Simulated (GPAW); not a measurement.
**Core-hole calculation of the Mg K edge in LiMg (P-6m2)**

Aim: the near-edge shape at the Mg K edge of LiMg (P-6m2), and what the core hole does to it.

Method: X-ray absorption from dipole matrix elements to empty bands, plane-wave PAW LDA, in GPAW 26.7.0.

### Step 1. Starting point

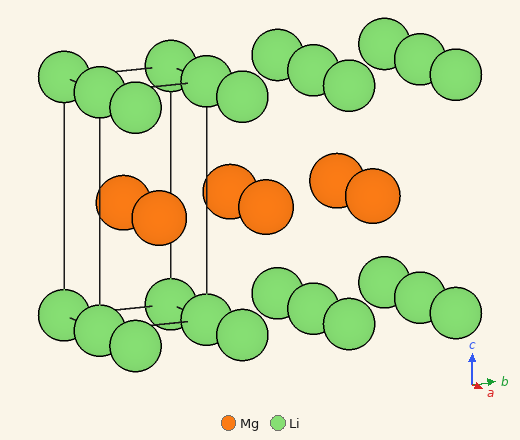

The cell as given, slightly off an axis (magnesium orange, lithium green). 2×3×1 cells are drawn. Bonds to atoms that aren't drawn are left out. Some periodic images of atoms are drawn too.

As a file:

```cif
data_structure
_symmetry_space_group_name_H-M 'P-6m2'
_symmetry_Int_Tables_number 187
_cell_length_a 3.1085
_cell_length_b 3.1085
_cell_length_c 5.0255
_cell_angle_alpha 90.000
_cell_angle_beta 90.000
_cell_angle_gamma 120.000
_cell_volume 42.05
loop_
_atom_site_label
_atom_site_type_symbol
_atom_site_symmetry_multiplicity
_atom_site_Wyckoff_symbol
_atom_site_fract_x
_atom_site_fract_y
_atom_site_fract_z
_atom_site_occupancy
Mg1 Mg 1 f 0.66667 0.33333 0.50000 1
Li1 Li 1 a 0.00000 0.00000 0.00000 1
```

### Step 2. The field without a hole

A plain self-consistent run shows whether there is a gap, which decides the set-up of the core-hole run.

scf.py reads:

```python
import numpy as np
from ase import Atoms
from ase.parallel import parprint, paropen
from gpaw import GPAW, PW, FermiDirac, Mixer, MixerDif, setup_paths
from gpaw.test import gen
setup_paths.insert(0, '.')
gen('Mg', name='nch1s', xcname='LDA', corehole=(1, 0, 0), write_xml=True)
from gpaw.mpi import world
world.barrier()

atoms = Atoms('MgLi',
    cell=[[3.10849752, 0, 0],
     [-1.55424876, 2.69203782, 0],
     [0, 0, 5.02546768]],
    scaled_positions=[[0.66666667, 0.33333333, 0.5],
     [0, 0, 0]],
    pbc=True)
atoms.calc = calc = GPAW(legacy_gpaw=True, mode=PW(500), xc='LDA', setups={0: 'nch1s'},
    kpts={'size': (9, 9, 5), 'gamma': True}, occupations=FermiDirac(0.05),
    charge=0, mixer=Mixer(0.1, 5, 50), maxiter=150,
    convergence={'density': 0.0001}, txt='scf.txt')
energy = atoms.get_potential_energy() + calc.get_reference_energy()
ef = calc.get_fermi_level()
out = dict(energy=energy, fermi=ef, forces=atoms.get_forces().tolist())
parprint(f'all-electron energy {energy:.4f} eV, Fermi level {ef:.4f} eV')
ev = np.array([[calc.get_eigenvalues(k, s) for k in range(len(calc.get_ibz_k_points()))] for s in range(calc.get_number_of_spins())])
out['homo'], out['lumo'], out['counts'] = ev[ev < ef].max(), ev[ev > ef].min(), sorted(set((ev < ef).sum((0, 2)).tolist()))
out['filled'] = (ev[:, 0] < ef).sum(1).tolist()
import json
with paropen('out.json', 'w') as f:
    json.dump(out, f)
```

Started as:

```
OMP_NUM_THREADS=1 mpirun -n 4 gpaw python scf.py
```

Numbers of over 12 decimals in the logs are rounded to 6 here.

Log:

```text
Input parameters:
  convergence: {density: 0.0001}
  kpts: {gamma: True,
         size: (9, 9, 5)}
  maxiter: 150
  mixer: {backend: pulay,
          beta: 0.1,
          method: separate,
          nmaxold: 5,
          weight: 50}
  mode: {ecut: 500.0,
         name: pw}
  occupations: {fixmagmom: False,
                name: fermi-dirac,
                width: 0.05}
  setups: {0: nch1s}

Initialize ...

[... PAW data sets ...]

Reference energy: -5626.838812  # eV

Spin-paired calculation

[... convergence settings ...]
Symmetries present (total): 12
  [... symmetry matrices ...]

405 k-points: 9 x 9 x 5 Monkhorst-Pack grid
36 k-points in the irreducible part of the Brillouin zone
       k-points in crystal coordinates                weights
   0:     0.00000000    0.00000000    0.00000000          1/405
   1:     0.00000000    0.00000000    0.20000000          2/405
   2:     0.00000000    0.00000000    0.40000000          2/405
   3:     0.11111111    0.00000000    0.00000000          6/405
   4:     0.11111111    0.00000000    0.20000000         12/405
   5:     0.11111111    0.00000000    0.40000000         12/405
   6:     0.22222222   -0.11111111    0.00000000          6/405
   7:     0.22222222   -0.11111111    0.20000000         12/405
   8:     0.22222222   -0.11111111    0.40000000         12/405
   9:     0.22222222    0.00000000    0.00000000          6/405
          ...
  35:     0.44444444    0.44444444    0.40000000         12/405

Wave functions: Plane wave expansion
  Cutoff energy: 500.000 eV
  Number of coefficients (min, max): 1050, 1092
  Pulay-stress correction: 0.000000 eV/Ang^3 (de/decut=0.000000)
  Using FFTW library
  Wavefunction extrapolation:
    Improved wavefunction reuse through dual PAW basis

Occupation numbers: Fermi-Dirac:
  width: 0.0500  # eV

Eigensolver
   Davidson(niter=2)

Densities:
  Coarse grid: 18*18*27 grid
  Fine grid: 36*36*54 grid
  Total Charge: 0.000000

Density mixing:
  Method: separate
  Backend: pulay
  Linear mixing parameter: 0.1
  old densities: 5
  Width of damping distribution: 1.1
  Damping of long wavelength oscillations: 50

[... Hamiltonian set-up ...]
Number of atoms: 2
Number of atomic orbitals: 12
Number of bands in calculation: 11
Number of valence electrons: 11
Bands to converge: occupied

... initialized

Initializing position-dependent things.

Density initialized from atomic densities
Creating initial wave functions:
  11 bands from LCAO basis set

            Mg

       Li

Atomic positions and initial magnetic moments

Positions:
   0 Mg     1.554249    0.897346    2.512734    ( 0.0000,  0.0000,  0.0000)
   1 Li     0.000000    0.000000    0.000000    ( 0.0000,  0.0000,  0.0000)

Unit cell:
           periodic     x           y           z      points  spacing
  1. axis:    yes    3.108498    0.000000    0.000000    18     0.1496
  2. axis:    yes   -1.554249    2.692038    0.000000    18     0.1496
  3. axis:    yes    0.000000    0.000000    5.025468    27     0.1861

  Lengths:   3.108498   3.108498   5.025468
  Angles:   90.000000  90.000000 120.000000

Effective grid spacing dv^(1/3) = 0.1688

iter:   1    -4.155740
iter:   2    -4.100100   -0.87  -1.27
iter:   3    -4.012763   -1.48  -1.38
iter:   4    -4.015125   -2.14  -1.72
iter:   5    -4.008839   -3.02  -1.82
iter:   6    -4.008614   -4.29  -2.60
iter:   7    -4.008381c  -4.75  -2.80
iter:   8    -4.008367c  -6.11  -3.46
iter:   9    -4.008366c  -6.55  -3.75
iter:  10    -4.008366c  -7.80c -4.45c

Converged after 10 iterations.

Dipole moment: (1.618061, -0.934188, -0.000000) |e|*Ang

Energy contributions relative to reference atoms: (reference = -5626.838812)

Kinetic:         +0.222468
Potential:       +1.242711
External:        +0.000000
XC:              -5.383198
Entropy (-ST):   -0.007008
Local:           -0.086843
SIC:             +0.000000
--------------------------
Free energy:     -4.011870
Extrapolated:    -4.008366

Showing only first 2 kpts
 Kpt  Band  Eigenvalues  Occupancy
  0     3    -40.84468    2.00000
  0     4     -3.79779    2.00000
  0     5      1.12255    2.00000
  0     6      3.13685    0.00000

  1     3    -40.84466    2.00000
  1     4     -3.66510    2.00000
  1     5      0.14224    2.00000
  1     6      4.58884    0.00000

Fermi level: 1.89265

No gap
No difference between direct/indirect transitions

Forces in eV/Ang:
  0 Mg   -0.00000    0.00000    0.00000
  1 Li    0.00000    0.00000    0.00000
Scalar-relativistic atomic LDA calculation for Mg (Magnesium, Z=12)
Core hole in 1s state (1s occupation: 2.0)
450 radial gridpoints.
|------------------------------------------------|
|------------------------------------------------|
[... the atom generator's iteration count ...]

Energy contributions:
-------------------------
Kinetic:     +199.421891
XC:           -15.478236
Potential:   -383.390681
-------------------------
Total:       -199.447026

state      eigenvalue         ekin         rmax
-----------------------------------------------
1s^2.0 :   -46.058148    66.987568        0.085
2s^2.0 :    -2.913890     8.631240        0.548
2p^6.0 :    -1.717103     7.802539        0.477
3s^2.0 :    -0.175717     0.684522        2.514
3p^0.0 :    -0.050476     0.349037        3.500
-----------------------------------------------
(units: Bohr and Hartree)

Generating PAW setup
Kinetic energy of the core from tauc = 134.219440
Cutoffs:
rc(s)=2.060
rc(p)=2.050
rc(d)=1.960
rc(vbar)=2.000
rc(comp)=1.950
rc(nct)=2.060

Kinetic energy of the core states: 133.975135
Charge: 0.0
Core electrons: 2.0
Valence electrons: 10.0
Pseudo-core charge: 0.000000
Shape function alpha=2.630
Pseudo-electron charge 2.915379
state    eigenvalue         norm
--------------------------------
2s(2) :    -2.913890     0.147237
3s(2) :    -0.175717     1.006311
2p(6) :    -1.717103     0.101380
3p(0) :    -0.050476     0.993759
*d    :     0.000000
--------------------------------

Diagonalizing with gridspacing h=0.050

state   all-electron     PAW
-------------------------------
2s:      -2.913890    -2.914469
2p:      -1.717103    -1.717995
*d:                    0.032132
*f:                    0.068122
-------------------------------
all-electron energy -5630.8472 eV, Fermi level 1.8926 eV
```

It took 3.5 s on 4 MPI ranks of Arm Neoverse V2, shared host; peak memory 0.16 GiB.

The mesh shows no gap, so the system is treated as a metal and the core electron is put at the Fermi level (neutral cell).

### Step 3. Spectrum without a core hole, Mg atom 1

Without a hole the spectrum is the empty density of states of the right symmetry on the absorber, weighted by matrix elements. It needs only the small cell and serves as the baseline. The data set with a hole of occupation 0 only carries the core orbital.

The absorber has 6 Li at 3.09 Å and 6 Mg at 3.11 Å (anticuboctahedral, as in hcp, site symmetry -6m2).

xas.py reads:

```python
import numpy as np
from ase import Atoms
from ase.parallel import parprint, paropen
from gpaw import GPAW, PW, FermiDirac, Mixer, MixerDif, setup_paths
from gpaw.test import gen
setup_paths.insert(0, '.')
gen('Mg', name='nch1s', xcname='LDA', corehole=(1, 0, 0), write_xml=True)
from gpaw.mpi import world
world.barrier()

atoms = Atoms('MgLi',
    cell=[[3.10849752, 0, 0],
     [-1.55424876, 2.69203782, 0],
     [0, 0, 5.02546768]],
    scaled_positions=[[0.66666667, 0.33333333, 0.5],
     [0, 0, 0]],
    pbc=True)
atoms.calc = calc = GPAW(legacy_gpaw=True, mode=PW(500), xc='LDA', setups={0: 'nch1s'},
    kpts={'size': (13, 13, 7), 'gamma': True}, occupations=FermiDirac(0.1),
    charge=0, mixer=Mixer(0.1, 5, 50), maxiter=150,
    convergence={'density': 0.0001}, txt='scf.txt')
energy = atoms.get_potential_energy() + calc.get_reference_energy()
ef = calc.get_fermi_level()
out = dict(energy=energy, fermi=ef, forces=atoms.get_forces().tolist())
parprint(f'all-electron energy {energy:.4f} eV, Fermi level {ef:.4f} eV')
ev = np.array([[calc.get_eigenvalues(k, s) for k in range(len(calc.get_ibz_k_points()))] for s in range(calc.get_number_of_spins())])
out['homo'], out['lumo'], out['counts'] = ev[ev < ef].max(), ev[ev > ef].min(), sorted(set((ev < ef).sum((0, 2)).tolist()))
out['filled'] = (ev[:, 0] < ef).sum(1).tolist()

from ase.units import Ha
from gpaw.xas import dipole_matrix_elements
nb = int(calc.get_number_of_electrons() / 2) + 28
top = nb
nscf = calc.fixed_density(kpts={'size': (11, 11, 6), 'gamma': True},
    convergence={'eigenstates': 1.0}, txt='nscf.txt')
nscf.diagonalize_full_hamiltonian(nbands=nb)
cell = atoms.cell.array
ops = [cell.T @ U.T @ np.linalg.inv(cell.T) for U in nscf.wfs.kd.symmetry.op_scc]
E = np.arange(-25, 34, 0.1)
fwhm = np.interp(E, [4, 25], [0.9, 3.5])
Y, X, zero, highest = 0, 0, 1e9, 1e9
for spin in range(nscf.get_number_of_spins()):
    wfs = nscf.wfs
    A = dipole_matrix_elements(wfs.setups[0])
    eps = np.zeros((wfs.kd.nibzkpts, nb))
    d = np.zeros((3, A.shape[1], wfs.kd.nibzkpts, nb), complex)
    for kpt in wfs.kpt_u:
        if kpt.s == spin and 0 in kpt.P_ani:
            eps[kpt.k] = kpt.eps_n * Ha
            d[:, :, kpt.k] = (kpt.weight * wfs.nspins / 2) ** 0.5 * np.inner(A, kpt.P_ani[0])
    world.sum(eps)
    world.sum(d)
    T = np.einsum('amkn,bmkn->abkn', d, d.conj()).real
    T = sum(np.einsum('ai,ijkn,bj->abkn', R, T, R) for R in ops) / len(ops)
    empty = eps > ef
    zero, highest = min(zero, eps[empty].min()), min(highest, eps[:, top - 1].min())
    lines = [(eps, T, empty)] if spin == 0 else lines + [(eps, T, empty)]
for eps, T, empty in lines:
    f = np.einsum('aakn->akn', T).reshape(3, -1)
    x = eps.ravel() - zero
    w = np.interp(x, E, fwhm) / 2.35482
    g = np.exp(-0.5 * ((E[:, None] - x) / w) ** 2) / (w * (2 * np.pi) ** 0.5)
    Y = Y + (f * empty.ravel()) @ g.T
    X = X + (f * ~empty.ravel()) @ g.T
out.update(E=E.round(2).tolist(), xas=Y.tolist(), xes=X.tolist(), zero=zero, valid=highest - zero, nk=len(eps), nb=nb)
for i in range(0, len(E), 10):
    parprint(f'{E[i]:7.2f}', *(f'{v:10.3e}' for v in Y[:, i]))
import json
with paropen('out.json', 'w') as f:
    json.dump(out, f)
```

Started as:

```
OMP_NUM_THREADS=1 mpirun -n 4 gpaw python xas.py
```

Log:

```text
Input parameters:
  convergence: {density: 0.0001}
  kpts: {gamma: True,
         size: (13, 13, 7)}
  maxiter: 150
  mixer: {backend: pulay,
          beta: 0.1,
          method: separate,
          nmaxold: 5,
          weight: 50}
  mode: {ecut: 500.0,
         name: pw}
  occupations: {fixmagmom: False,
                name: fermi-dirac,
                width: 0.1}
  setups: {0: nch1s}

Initialize ...

[...]
3p(0) :    -0.050476     0.993759
*d    :     0.000000
--------------------------------

Diagonalizing with gridspacing h=0.050

state   all-electron     PAW
-------------------------------
2s:      -2.913890    -2.914469
2p:      -1.717103    -1.717995
*d:                    0.032132
*f:                    0.068122
-------------------------------
all-electron energy -5630.8258 eV, Fermi level 1.9288 eV
[...]
32.00  8.357e-06  8.357e-06  8.267e-06
  33.00  8.050e-06  8.050e-06  8.440e-06
[key lines of the parts left out:]
Converged after 10 iterations.
Dipole moment: (1.621808, -0.936351, -0.000000) |e|*Ang
Free energy:     -4.003423
Fermi level: 1.92880
```

Elapsed: 47 s, on 4 MPI ranks; peak memory 0.31 GiB; 3.1 min of CPU time.

The Mg K spectrum, Mg atom 1, no core hole (energy from the lowest empty level; intensity scaled to a mean of 1 over the first 20 eV; polarised curves are means over the symmetry-equivalent atoms):

```tsv
E (eV)	isotropic	ε ⊥ c	ε ∥ c
-2.0	0.00	0.00	0.00
-0.5	0.09	0.08	0.12
1.0	0.56	0.53	0.62
2.5	0.72	0.68	0.81
4.0	0.66	0.71	0.56
5.5	0.76	0.76	0.75
7.0	0.90	0.90	0.91
8.5	1.02	1.09	0.88
10.0	1.23	1.09	1.51
11.5	1.32	1.11	1.73
13.0	1.28	1.27	1.30
14.5	1.34	1.30	1.42
16.0	1.23	1.36	0.96
17.5	1.03	1.22	0.65
19.0	0.84	1.01	0.50
20.5	0.73	0.87	0.46
22.0	0.72	0.75	0.67
23.5	0.72	0.62	0.93
25.0	0.70	0.53	1.03
26.5	0.63	0.49	0.92
28.0	0.63	0.56	0.77
29.5	0.75	0.74	0.76
31.0	0.88	0.90	0.84
```

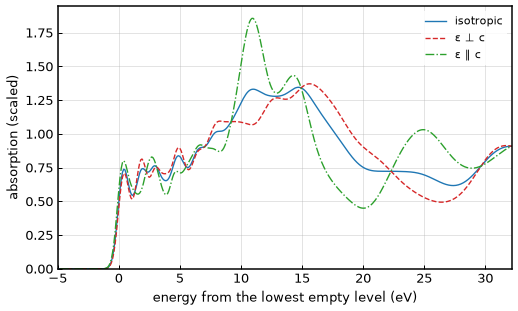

The Mg K edge, Mg atom 1, no core hole: main maxima at 4.9, 11.0 and 14.7 eV.

Main maxima below 24 eV (height): 0.4 eV (0.74), 2.0 eV (0.74), 2.9 eV (0.76), 4.9 eV (0.84), 11.0 eV (1.33) and 14.7 eV (1.35). A K edge sees empty p states on the absorber.

The same matrix elements for filled bands give the Mg K emission of Mg atom 1 (ground-state approximation; energy from the lowest empty level, largest value 1):

```tsv
E (eV)	emission
-24.0	0.00
-22.5	0.00
-21.0	0.00
-19.5	0.00
-18.0	0.00
-16.5	0.00
-15.0	0.00
-13.5	0.00
-12.0	0.00
-10.5	0.00
-9.0	0.00
-7.5	0.00
-6.0	0.00
-4.5	0.14
-3.0	0.36
-1.5	0.80
0.0	0.45
1.5	0.00
3.0	0.00
```

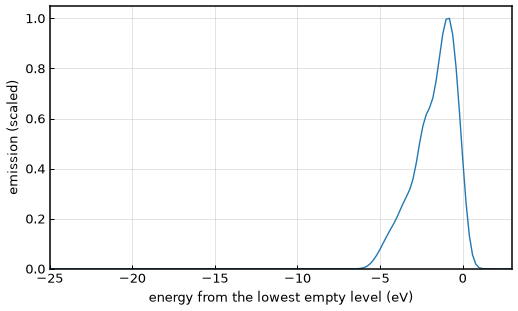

X-ray emission from the filled bands.

Emission maxima: -0.8 eV (1.00).

### Step 4. Reference energy of the supercell

The photon energy needs a difference of total energies, so the cell and mesh of the coming hole run are first run without a hole.

scf.py: that of step 2 with these lines changed.

```diff
@@ -10,11 +10,25 @@
 
-atoms = Atoms('MgLi',
-    cell=[[3.10849752, 0, 0],
-     [-1.55424876, 2.69203782, 0],
-     [0, 0, 5.02546768]],
-    scaled_positions=[[0.66666667, 0.33333333, 0.5],
-     [0, 0, 0]],
+atoms = Atoms('Mg8Li8',
+    cell=[[-4.66274628, -2.69203782, -5.02546768],
+     [4.66274628, 2.69203782, -5.02546768],
+     [3.10849752, -5.38407564, 5.02546768]],
+    scaled_positions=[[0.58333333, 0.91666667, 0],
+     [0.83333333, 0.16666667, 0.5],
+     [0.08333333, 0.41666667, 0],
+     [0.33333333, 0.66666667, 0.5],
+     [0.70833333, 0.54166667, 0.75],
+     [0.95833333, 0.79166667, 0.25],
+     [0.20833333, 0.04166667, 0.75],
+     [0.45833333, 0.29166667, 0.25],
+     [0, 0, 0],
+     [0.25, 0.25, 0.5],
+     [0.5, 0.5, 0],
+     [0.75, 0.75, 0.5],
+     [0.125, 0.625, 0.75],
+     [0.375, 0.875, 0.25],
+     [0.625, 0.125, 0.75],
+     [0.875, 0.375, 0.25]],
     pbc=True)
 atoms.calc = calc = GPAW(legacy_gpaw=True, mode=PW(500), xc='LDA', setups={0: 'nch1s'},
-    kpts={'size': (9, 9, 5), 'gamma': True}, occupations=FermiDirac(0.05),
+    kpts={'size': (4, 4, 4), 'gamma': True}, occupations=FermiDirac(0.1),
     charge=0, mixer=Mixer(0.1, 5, 50), maxiter=150,
```

Started as:

```
OMP_NUM_THREADS=1 mpirun -n 4 gpaw python scf.py
```

Log:

```text
Input parameters:
  convergence: {density: 0.0001}
  kpts: {gamma: True,
         size: (4, 4, 4)}
  maxiter: 150
  mixer: {backend: pulay,
          beta: 0.1,
          method: separate,
          nmaxold: 5,
          weight: 50}
  mode: {ecut: 500.0,
         name: pw}
  occupations: {fixmagmom: False,
                name: fermi-dirac,
                width: 0.1}
  setups: {0: nch1s}

Initialize ...

[...]
<dir> UserWarning: Initial realspace grid (40,40,42) inconsistent with symmetries.
  warnings.warn(
<dir> UserWarning: Initial realspace grid (40,40,42) inconsistent with symmetries.
  warnings.warn(
<dir> UserWarning: Using symmetrized grid: (42,42,42).

  warnings.warn('Using symmetrized grid: ({},{},{}).\n'.format(*N_c))
<dir> UserWarning: Using symmetrized grid: (42,42,42).

  warnings.warn('Using symmetrized grid: ({},{},{}).\n'.format(*N_c))
all-electron energy -45046.6797 eV, Fermi level 1.9354 eV
[key lines of the parts left out:]
Converged after 15 iterations.
Dipole moment: (-1.458813, -0.842246, -0.000001) |e|*Ang
Free energy:    -32.085472
Fermi level: 1.93538
```

The job ended after 76 s (4 MPI ranks; peak memory 0.4 GiB; 5 min of CPU time).

Reference energy: -45046.680 eV with the cores included.

[end of part 1 of 3]

[Banner, clock and machine lines of the logs are left out without a mark of their own.]

[Logs are printed without paths, hosts, clocks, repeated set-up lines and the standing remarks that a program may print on its own settings, such as how far it seeks lower states.]

[Hosts, paths, dates, database ids (printed as entryN), source tags and the programs' standing remarks are cut or masked in the printed files.]

[Lists of maxima count a maximum above −3 eV only where it reaches 4 % of the highest in the window and stands out from its surroundings by 2 % of it (1.5 % where it reaches 55 %); shoulders and weaker maxima are passed over, and of the rest the first, up to two pre-edge ones and the few strongest are named.]
